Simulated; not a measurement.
# AlCo (Pm-3m): phonon-mediated transition temperature, part 2 of 2

Aim: the phonon-mediated transition temperature of AlCo (Pm-3m) at ambient pressure, over a range of μ*. The cell shown first is a relaxed one, from steps not shown here.

DFT PBE, scalar-relativistic, plane waves, PAW; PAW set soft_1.

So far, log mean phonon energy ħω_log (meV): step 2 (electron–phonon run: q 3×3×3, k 9×9×9, scattering 16×16×16) 25.4; step 3 (k-mesh 12×12×12, scattering mesh 20×20×20, q mesh 4×4×4) 24.8.

## Step 4: Coupling and resistivity: q 4×4×4, k 20×20×20, scattering 24×24×24

The next rung changes the k mesh of the density and its response; the scattering mesh, which samples the Fermi surface.

Contents of input.yaml:

```yaml
crystal:
  lattice:
    - [2.8514544588, 0.0, 0.0]
    - [0.0, 2.8514544588, 0.0]
    - [0.0, 0.0, 2.8514544588]
  atoms:
    - { symbol: Al, position: [0.0, 0.0, 0.0] }
    - { symbol: Co, position: [0.5, 0.5, 0.5] }
kpoints:
  mp_grid: { grid: [20, 20, 20] }
hamiltonian:
  xc: pbe
  pseudopotentials: { kind: paw, paw: { folder: soft_1 } }
scf:
  occupations: { method: methfessel_paxton, width: 0.2 }
output:
  eigenvalues: true
phonons:
  method: dfpt
  qmesh: [4, 4, 4]
  temperatures: { t_max: 1000, t_step: 50 }
  qpath:
    path:
      - [[0.0, 0.0, 0.0], [0.0, 0.5, 0.0], [0.5, 0.5, 0.0], [0.0, 0.0, 0.0], [0.5, 0.5, 0.5], [0.0, 0.5, 0.0]]
      - [[0.5, 0.5, 0.5], [0.5, 0.5, 0.0]]
    npoints: 6
  electrical_resistivity:
    mesh: [24, 24, 24]
    temperatures: [20.0, 50.0, 80.0, 100.0, 150.0, 200.0, 273.0, 300.0, 400.0, 500.0, 600.0, 800.0]
  superconductivity: { mesh: [24, 24, 24] }
```

Launch:

```console
> dft run input.yaml --threads 16 --pin off --max-ram 92160MiB --backend cuda --events-out ev --progress --plain --runs-dir out --max-vram 78GiB
```

Numbers of over 12 decimals in the logs are rounded to 6 here.

Log:

```text
[...]
Crystal: 2 atoms, lattice volume = 23.185 Å³
Basis set: ecut = 420 eV, 461 PW (Γ), exchange–correlation on 40×40×40 points (8 copies of the dense FFT grid, shifted against one another)
Bands: 14, of which v1, the nominal top of the filled ones, is band 10 counted from 1 (9 counted from 0)
Symmetry: 48 space group operations
k-points: 286 of 8000
[...]
SCF iter   1: F=—  HF=-5665.082105 eV  |F-HF|=—  |Δ(HF+E_count)|=         —  Δρ=8.94e-2  dr2=1.52e0  ethr=3.10e-3  ⟨swp⟩=4.0  Hψ=18245  notcnv=0
[...]
SCF iter   2: F=—  HF=-5665.072498 eV  |F-HF|=—  |Δ(HF+E_count)|=   9.61e-3  S|Δr|=    0.00e0  Δρ=8.49e-2  dr2=1.44e0  ethr=3.10e-3  ⟨swp⟩=1.4  Hψ=6462  notcnv=0
[...]
SCF iter   9: F=-5664.843904 eV  HF=-5664.843904 eV  |F-HF|=9.09e-13  |Δ(HF+E_count)|=  2.00e-10  S|Δr|=    0.00e0  Δρ=6.11e-8  dr2=8.43e-13  ethr=1.00e-12  ⟨swp⟩=3.7  Hψ=18171  notcnv=0
SCF 1 converged in 9 iterations: F = -5664.843904 eV  dr2 = 8.43e-13
[...]
SCF iter   2: F=-5664.843904 eV  HF=-5664.843904 eV  |F-HF|=2.73e-12  |Δ(HF+E_count)|=   1.14e-9  S|Δr|=    0.00e0  Δρ=2.14e-7  dr2=6.12e-12  ethr=1.00e-12  ⟨swp⟩=2.9  Hψ=18762  notcnv=0
SCF 2 converged in 2 iterations: F = -5664.843904 eV  dr2 = 6.12e-12
[...]
SCF 3 converged in 9 iterations: F = -5664.843904 eV  dr2 = 8.63e-13
[...]
SCF converged after 9 iterations
[...]
vibrations of 64 cells: unjudged by the run; compare a larger repeat
[...]
--- Superconductivity: potentials and phonons of a 4×4×4 supercell ---
           mesh         λ    ħω_log (meV)  μ* declared at (meV)
       24×24×24    0.0661          24.799               29.745
       12×12×12    0.0697          25.739               29.945
          6×6×6    0.0997          27.625               30.615
  λ by the species' shares of the modes' patterns: Al 0.0203, Co 0.0459
[...]
0.08          -             -    none_found    none_found    none_found    none_found     none_found
      0.10          -             -    none_found    none_found    none_found    none_found     none_found
      0.12          -             -    none_found    none_found    none_found    none_found     none_found
      0.13          -             -    none_found    none_found    none_found    none_found     none_found
      0.14          -             -    none_found    none_found    none_found    none_found     none_found
      0.16          -             -    none_found    none_found    none_found    none_found     none_found
      0.20          -             -    none_found    none_found    none_found    none_found     none_found
  none_found: no transition down to 0.1 K
[...]
vibrations of 64 cells: unjudged by the run; compare a larger repeat
[...]
```

Elapsed: 33 s, on 1 × NVIDIA GB200 with 16 threads of Arm Neoverse V2, shared host; peak memory 3.1 GiB; 4.1 min of CPU time.

This step gave:

```
zero point energy                                 : 0.09964 eV/cell
highest frequency, solved or plainly interpolated : 402.9 cm⁻¹
resistivity at 300 K                              : 4.425 μΩ cm
coupling constant λ                               : 0.06615
density of states at the Fermi level              : 0.3466 states/eV a spin and cell
log mean phonon energy ħω_log                     : 24.8 meV
transport coupling constant λ_tr                  : 0.06265, 0.06265, 0.06265 (xx, yy, zz)
Drude plasma energy                               : 3.812, 3.812, 3.812 eV (xx, yy, zz)
resistivity times mean free path                  : 17.83, 17.83, 17.83 × 10⁻¹⁶ Ω m² (xx, yy, zz)
second-moment phonon energy ħω₂                   : 29.75 meV
coupling λ by branch                              : 0.0133, 0.0127, 0.0244, 0.0017, 0.00272, 0.0113 (branches by rank of frequency)
```

Transition temperatures:

| μ* |
| --- |
| 0.08 |
| 0.1 |
| 0.12 |
| 0.13 |
| 0.14 |
| 0.16 |
| 0.2 |

The Eliashberg function α²F has structure finer than the step of the table below, so its rows give means over 5 meV, whole bins alone (the curve runs from 0.195 to 49.8 meV). Peaks (meV: height): α²F 26.0: 0.0643, 27.2: 0.194, 47.1: 0.0493; α²F tr 24.8: 0.0569, 27.2: 0.110, 28.7: 0.154, 47.1: 0.0661.

Table of Eliashberg function α²F by phonon energy; means over each step:

| phonon energy (meV) | α²F | α²F tr |
| --- | --- | --- |
| 5 | 0.00149 | 2.5e-4 |
| 10 | 0.00371 | 0.00152 |
| 15 | 0.00664 | 0.00485 |
| 20 | 0.00804 | 0.0113 |
| 25 | 0.0611 | 0.0453 |
| 30 | 0.0333 | 0.0392 |
| 35 | 0.00290 | 0.00451 |
| 40 | 0.0176 | 0.0182 |
| 45 | 0.0385 | 0.0443 |

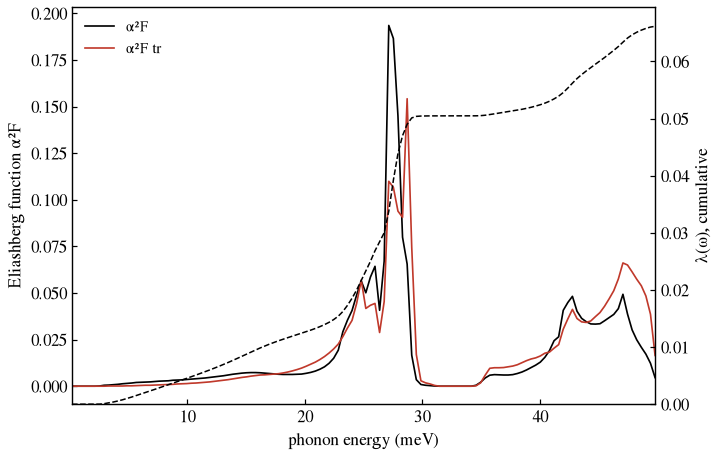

Eliashberg function α²F against phonon energy. The dashed line is the running λ.

The Eliashberg function α²F has structure finer than the step of the table below, so its rows give means over 5 meV, whole bins alone (the curve runs from 0.195 to 49.8 meV). Peaks (meV: height): α²F 26.0: 0.0643, 27.2: 0.194, 47.1: 0.0493; Al 27.2: 0.0112, 42.8: 0.0396, 47.1: 0.0434; Co 27.2: 0.182.

The Eliashberg function α²F by phonon energy; means over each step:

| phonon energy (meV) | α²F | Al | Co |
| --- | --- | --- | --- |
| 5 | 0.00149 | 4.5e-4 | 0.00103 |
| 10 | 0.00371 | 0.00106 | 0.00263 |
| 15 | 0.00664 | 0.00171 | 0.00492 |
| 20 | 0.00804 | 0.00165 | 0.00639 |
| 25 | 0.0611 | 0.00653 | 0.0546 |
| 30 | 0.0333 | 0.00123 | 0.0321 |
| 35 | 0.00290 | 0.00272 | 1.8e-4 |
| 40 | 0.0176 | 0.0141 | 0.00352 |
| 45 | 0.0385 | 0.0325 | 0.00591 |

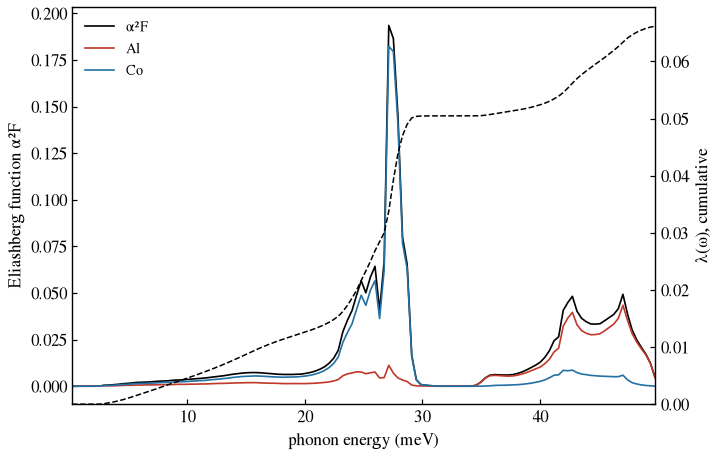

Eliashberg function α²F against phonon energy. The dashed line is the running λ.

## Step 5: Outcome

- meshes: q 4×4×4, k 20×20×20, scattering 24×24×24
- coupling constant λ: 0.0662
- log mean phonon energy ħω_log: 24.8 meV

What this shows: In the last run (PBE, q 4×4×4, k 20×20×20, scattering 24×24×24), with λ = 0.066 and ħω_log = 24.8 meV, Tc at μ* = 0.13 is under 1 mK by the formulas. In that run Allen and Dynes's formula gives no transition above 0.05 K at μ* = 0.10 or more. By the run's own test λ is not converged in the fine mesh: it moves by 5 % between the two finest. The run's transport test calls it not converged in the mesh; ρ(300 K) moves by 41 % in the component that moves most. The runs are not spin-polarised; where the real material orders magnetically, these values do not describe it. Over the runs, λ takes the values 0.0658, 0.0651 and 0.0662, in the order shown. μ* is a typed number, phonons are harmonic, and spin fluctuations are left out; with λ this near or under μ*(1 + 0.62 λ), the formulas give Tc only to its order of magnitude, or none.

[Logs are printed without paths, hosts, clocks, repeated set-up lines and the standing remarks that a program may print on its own settings, such as how far it seeks lower states.]

[Hosts, paths, dates, database ids (printed as entryN), source tags and the programs' standing remarks are cut or masked in the printed files.]
